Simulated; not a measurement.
# Polarisability and absorbance of two-dimensional HfTeO (model structure), part 2 of 2

Aim: how much light one layer of HfTeO (model structure) absorbs, and at which energies. The cell was made here by substitution or stacking, whether or not such a phase is known.

DFT, PBE, plane-wave PAW, default files, scalar-relativistic, independent-particle optical response without local fields.

So far: The structure; Relaxation.

## (3) Ground state and bands

The self-consistent density comes first; it also tells whether there is a gap, which decides the occupations and the need for a Drude term.

This step: DFT, PBE, plane-wave PAW, default files, scalar-relativistic, ground state.

Contents of input.yaml:

```yaml
crystal:
  lattice:
    - [3.5382660649, 2.9e-09, 0.0]
    - [-1.769133035, 3.0642282961, 0.0]
    - [0.0, 0.0, 29.5523204833]
  atoms:
    - { symbol: Hf, position: [0.3333333333, 0.6666666667, 0.3064536626] }
    - { symbol: Te, position: [0.0, 0.0, 0.3745886291] }
    - { symbol: O, position: [0.6666666667, 0.3333333333, 0.2812736575] }
  periodic: [true, true, false]
kpoints:
  mp_grid: { grid: [7, 7, 1] }
  band_path:
    path:
      - [0.0, 0.0, 0.0]
      - [0.5, 0.0, 0.0]
      - [0.33333333, 0.33333333, 0.0]
      - [0.0, 0.0, 0.0]
    npoints: 20
scf:
  occupations: { method: fermi_dirac, width: 0.05 }
  n_extra_bands: 7
hamiltonian:
  xc: pbe
  pseudopotentials: { kind: paw }
output:
  forces: true
  stress: true
  populations: true
  write_bands: true
  write_density: true
  write_potential: true
  elf: true
  volumetric_format: npy
```

On the command line:

```sh
$ dft run input.yaml --threads 4 --pin off --max-ram 8192MiB --backend cpu --events-out ev --progress --plain --runs-dir out
```

Numbers of over 12 decimals in the logs are rounded to 6 here.

The program printed:

```text
[...]
Crystal: 3 atoms, lattice volume = 320.408 Å³
Basis set: ecut = 420 eV, 6225 PW (Γ), exchange–correlation on 48×48×400 points (8 copies of the dense FFT grid, shifted against one another)
Bands: 31, of which v1, the nominal top of the filled ones, is band 24 counted from 1 (23 counted from 0)
Symmetry: 6 space group operations
[...]
k-points: 8 of 49 (time reversal used)
[...]
SCF iter   1: F=—  HF=-23271.712589 eV  |F-HF|=—  |Δ(HF+E_count)|=         —  Δρ=3.53e-3  dr2=3.41e-1  ethr=1.77e-3  ⟨swp⟩=12.5  Hψ=1673  notcnv=0  defer=2
[...]
SCF iter   8: F=-23271.688704 eV  HF=-23271.688704 eV  |F-HF|=2.92e-7  |Δ(HF+E_count)|=   2.35e-7  Δρ=5.15e-6  dr2=6.14e-8  ethr=2.08e-10  ⟨swp⟩=25.4  Hψ=3172  notcnv=0
SCF 1 converged in 8 iterations: F = -23271.688704 eV  dr2 = 6.14e-8
  Residual-converged pass: ⟨swp⟩=1.2  Hψ=287  notcnv=0  max |occ|·‖R‖ = 7.0e-9 eV (tolerance 1.0e-8 eV)  dr2=6.14e-8  dr2_onsite=1.09e-8  max |Δocc| = 9.2e-12
[...]
NSCF: frozen V_eff on 61 k-points
WARN: The output density's exchange-correlation potential varies sharply where the density is thin. Do not read a vacuum level from v_tot or v_xc, or from such a field of the output density. On a cell that repeats whose density bears no net charge and no dipole along the vacuum's axis use v_es (v_loc + v_h of the components); under efield.dipole_correction with no amplitude use v_es + v_field, which holds any externa [...]
SCF converged after 8 iterations
Free energy (F): -23271.688704 eV
[...]
Internal energy: -23271.674077 eV  (E = F + TS)
E sigma→0 (E₀):  -23271.681390 eV
Entropy (-TS):   -0.014627 eV (-4.876 meV/atom)
Fermi energy:    -3.058412 eV
[...]
--- Forces (eV/Å), atoms counted from 1 ---
  atom   1  Hf    -0.00000000     0.00000000    -0.00182682
  atom   2  Te     0.00000000    -0.00000000     0.00016772
  atom   3  O      0.00000000    -0.00000000     0.00186042
  max |Σ_I F_I| component: 2.01e-4 eV/Å
--- 2D stress c σ (N/m, compression-positive) ---
        0.002051       0.000000       0.000000
        0.000000       0.002051       0.000000
        0.000000       0.000000       0.000000
  P = ½ c Tr σ = 0.0021 N/m
--- Band table (eV; the first three rows and the last of 8) ---
  k-point 0: bands = [... 20 lower, -9.6063, -7.1751, -2.8748, -2.8748, -2.6044, -2.3147, -2.3147, -1.9161, ... 3 higher]
  k-point 1: bands = [... 20 lower, -9.3516, -6.8261, -4.7196, -3.6885, -2.7053, -1.8327, -1.5625, -1.3755, ... 3 higher]
  k-point 2: bands = [... 20 lower, -9.0108, -7.0796, -6.2511, -4.4294, -2.9236, -1.8015, -1.0303, -0.5235, ... 3 higher]
  k-point 7: bands = [... 20 lower, -9.0574, -7.7815, -6.8122, -6.4017, -2.8417, -1.7892, -1.2812, 0.2441, ... 3 higher]
  the weakly bound empty levels are not read free of the cell's end (no_gap_told)
--- Löwdin populations: 3 sites ---
  site symbol       q [e]
     0     Hf     25.1078
     1     Te     16.0485
     2      O      6.6857
  spilling = 0.003292 (of n_electrons = 48.000000)
```

Run time: 4.8 s. Hardware: 4 threads of Intel Xeon Platinum 8559C (Emerald Rapids), shared host; peak memory 0.85 GiB.

Read-outs, printed or worked out from the files:

- free energy: -23271.6887 eV
- Fermi energy: -3.058 eV
- electrons: 48
- symmetry operations: 6
- gap on the path: 0 eV

There are states at the Fermi level within the smearing, so the occupations stay smeared and the carriers get a Drude term.

Electronic bands along the path, in eV, zero at the Fermi level; # counts the bands kept:

```tsv
point	#4	#5	#6	#7	#8	#9	#10	#11
Γ	-6.55	-4.12	0.18	0.18	0.45	0.74	0.74	1.14
M	-5.89	-5.15	-3.31	-1.75	0.13	1.15	2.38	3.29
K	-6.08	-4.53	-4.13	-3.46	0.30	1.22	1.62	3.46
Γ	-6.55	-4.12	0.18	0.18	0.45	0.74	0.74	1.14
```

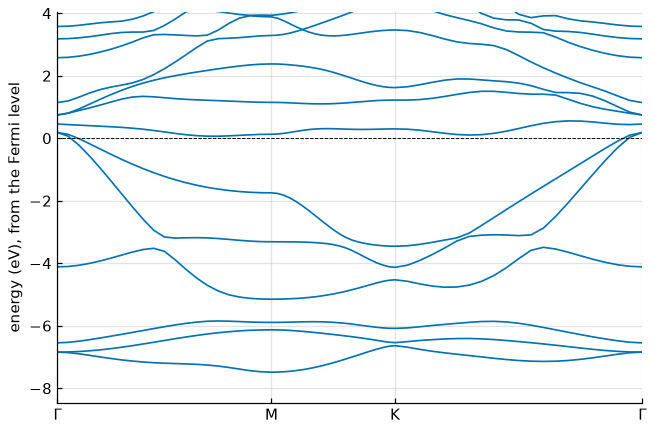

Electronic bands along the path.

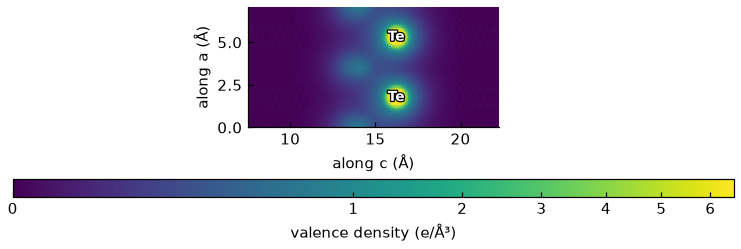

Valence density in the ca plane at fractional y = 0.000, with atoms of Te within 0.2 Å of it. It is the smooth field of the valence electrons, not physical close to the nuclei. The map starts off the cell's origin, so that atoms lie inside it. The colour scale is stretched toward low values. The far vacuum is left out of the map.

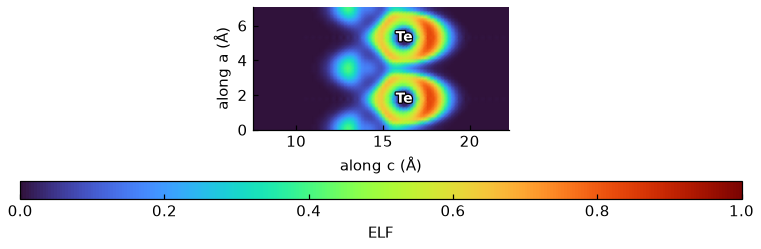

ELF in the ca plane at fractional y = 0.000, with atoms of Te within 0.2 Å of it. It is the smooth field of the valence electrons, not physical close to the nuclei. The map starts off the cell's origin, so that atoms lie inside it. The far vacuum is left out of the map.

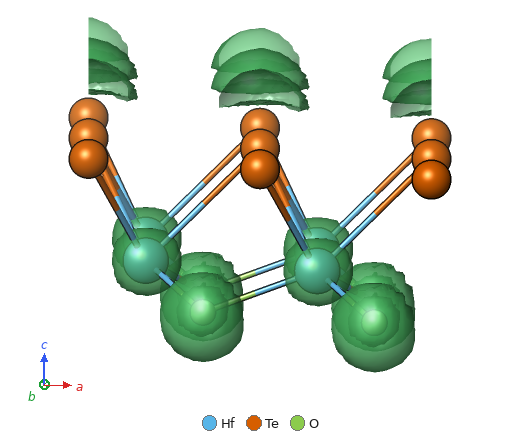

Surface of ELF = 0.77. 2×2×1 cells are drawn. Bonds to atoms that aren't drawn are left out.

## (4) Spectrum

With the density converged, the vertical transitions are summed over the zone.

This step: DFT, PBE, plane-wave PAW, default files, scalar-relativistic, independent-particle optical response without local fields.

input.yaml, the sections that differ from step 3:

```yaml
kpoints:
  mp_grid: { grid: [10, 10, 1] }
scf:
  occupations: { method: fermi_dirac, width: 0.05 }
output:
  optics:
    e_range: [0, 15]
    de: 0.05
    sigma: 0.15
    drude_damping: 0.1
    nscf_kmesh: { grid: [24, 24, 1] }
    bands: { spectra_wanted_up_to: 15 }
# crystal, hamiltonian: as in step 3
```

The program printed:

```text
[...]
Crystal: 3 atoms, lattice volume = 320.408 Å³
Basis set: ecut = 420 eV, 6225 PW (Γ)
Bands: 29, of which v1, the nominal top of the filled ones, is band 24 counted from 1 (23 counted from 0)
Symmetry: 6 space group operations
[...]
k-points: 14 of 100 (time reversal used)
[...]
SCF iter   1: F=—  HF=-23271.721911 eV  |F-HF|=—  |Δ(HF+E_count)|=         —  Δρ=3.60e-3  dr2=3.57e-1  ethr=1.77e-3  ⟨swp⟩=12.7  Hψ=2619  notcnv=0
[...]
SCF iter  13: F=-23271.694949 eV  HF=-23271.694949 eV  |F-HF|=8.37e-11  |Δ(HF+E_count)|=  1.09e-11  Δρ=2.08e-8  dr2=8.72e-13  ethr=1.00e-12  ⟨swp⟩=6.8  Hψ=1463  notcnv=0
SCF 1 converged in 13 iterations: F = -23271.694949 eV  dr2 = 8.72e-13
[...]
WARN: output.optics: on 10 of the rows wanted, those up to 15.000 eV, the energy-loss function is not bounded in the bands left out, and is left empty along some axis. In full: what the bands over the 102 summed would add to eps1, eps2 and the energy-loss function is held between a lower and an upper bound (5 Lanczos steps). eps1, eps2 and their loss function (loss_summed_bands) are given on every row as the summed b [...]
SCF converged after 13 iterations
Free energy (F): -23271.694949 eV
[...]
Internal energy: -23271.686503 eV  (E = F + TS)
E sigma→0 (E₀):  -23271.690726 eV
Entropy (-TS):   -0.008447 eV (-2.816 meV/atom)
Fermi energy:    -3.084142 eV
[...]
--- Band table (eV; the first three rows and the last of 14) ---
  k-point 0: bands = [... 20 lower, -9.6038, -7.1580, -2.8481, -2.8481, -2.5985, -2.3082, -2.3082, -1.9170, ... 1 higher]
  k-point 1: bands = [... 20 lower, -9.4513, -6.9681, -3.9923, -3.3820, -2.6662, -1.9967, -1.8009, -1.4949, ... 1 higher]
  k-point 2: bands = [... 20 lower, -9.2132, -6.6015, -5.6221, -4.0059, -2.7642, -1.7184, -1.2853, -1.1710, ... 1 higher]
  k-point 13: bands = [... 20 lower, -9.0862, -7.6940, -6.9467, -6.4342, -2.7973, -1.8181, -1.3366, 0.3290, ... 1 higher]
  the weakly bound empty levels are not read free of the cell's end (no_gap_told)
```

The job ended after 87 s (4 threads; peak memory 2.6 GiB).

Numbers from this step:

```
strongest absorbance peak                           : 6.510 eV
peak absorbance                                     : 19.73 %
bands summed                                        : 102
spectra valid up to                                 : 21.88 eV
program's estimate of the k-sum error in Im epsilon : 0.18 %
electrons in the f-sum                              : 24.73
```

The absorbance of the free sheet, E ∥ x or y has structure finer than the step of the table below, so its rows give means over 1 eV, whole bins alone (the curve runs from 0.3 to 15 eV). Peaks (eV: height): 1.9: 8.88, 3.3: 10.2, 4.5: 8.73, 6.5: 19.7, 7.2: 16.7, 9.5: 12.8.

The absorbance of the free sheet, E ∥ x or y by photon energy; means over each step:

```tsv
photon energy (eV)	absorbance of the free sheet, E ∥ x or y (%)
1	5.22
2	6.59
3	7.00
4	4.44
5	6.12
6	10.3
7	15.7
8	13.4
9	9.10
10	9.67
11	5.82
12	4.05
13	4.04
14	4.37
```

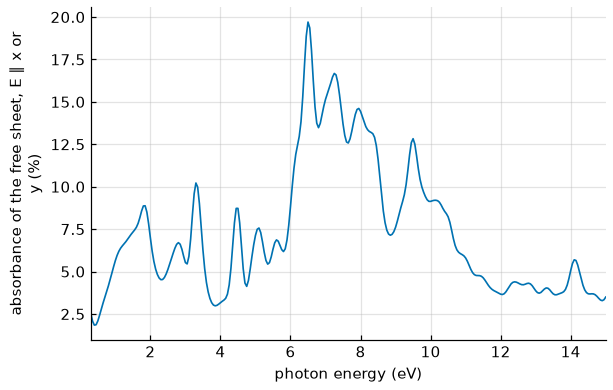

Absorbance of the free sheet, E ∥ x or y, plotted against photon energy.

The Im polarisability per area, E ∥ x or y has structure finer than the step of the table below, so its rows give means over 1 eV, whole bins alone (the curve runs from 0.3 to 15 eV). Peaks (eV: height): 1.1: 9.48, 3.3: 5.43, 4.5: 3.38, 6.5: 6.02.

The Im polarisability per area, E ∥ x or y by photon energy; means over each step:

```tsv
photon energy (eV)	Im polarisability per area, E ∥ x or y (Å)
1	8.60
2	5.88
3	3.94
4	1.82
5	2.06
6	3.04
7	4.23
8	3.07
9	1.76
10	1.70
11	0.891
12	0.554
13	0.510
14	0.513
```

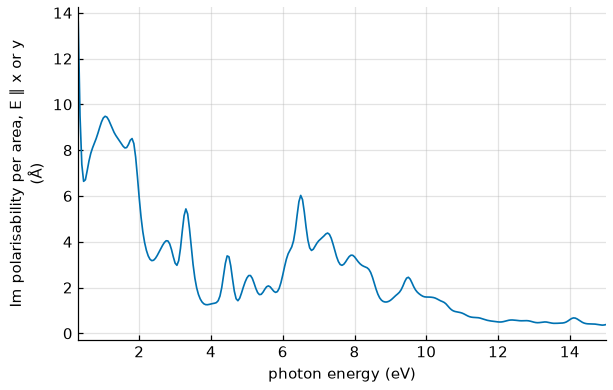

Im polarisability per area, E ∥ x or y against photon energy.

The Re polarisability per area, E ∥ x or y by photon energy:

```tsv
photon energy (eV)	Re polarisability per area, E ∥ x or y (Å)
2	-1.81
4	0.811
6	2.91
8	-1.28
10	-1.40
12	-0.950
14	-0.516
```

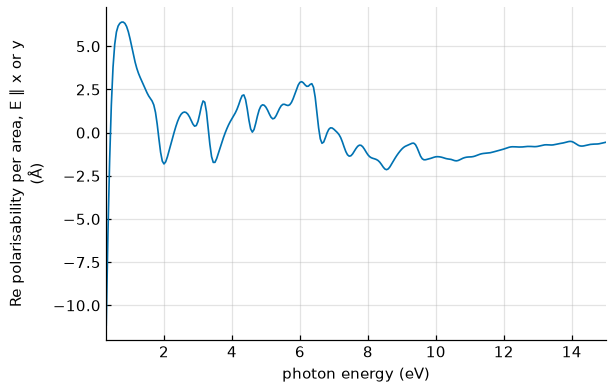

Re polarisability per area, E ∥ x or y against photon energy.

## (5) What came out

| Item | Value |
| --- | --- |
| gap on the path | 0 eV |
| strongest absorbance peak | 6.51 eV |
| peak absorbance | 19.7 % |

**Reading.** At this level (PBE, independent particles) the HfTeO sheet is metallic or nearly so and absorbs 4.6 % of green light at normal incidence. In the base run the highest peak of the absorbance, the carriers’ rise at the lowest energies apart, is 19.7 % of normally incident light, at 6.51 eV (E ∥ x, up to 15 eV). The carriers' damping of 0.1 eV is typed, not computed; it shapes the response at the lowest energies. The run has no spin polarisation; magnetic order or correlation, untested here, could change the spectrum. Spin-orbit coupling is left out although heavy atoms are present. In the base run the cell is 29.6 Å high, and the in-plane polarisability is (ε − 1) times that height over 4π; a run in another cell uses its own height. Bands touch or overlap by little at this level, so the carriers are few and their weight hangs on smearing, mesh and functional. The Fermi-Dirac width of 0.05 eV acts as an electron temperature of 580 K in the carriers' term.

[Logs are printed without paths, hosts, clocks, repeated set-up lines and the standing remarks that a program may print on its own settings, such as how far it seeks lower states.]

[Hosts, paths, dates, database ids (printed as entryN), source tags and the programs' standing remarks are cut or masked in the printed files.]
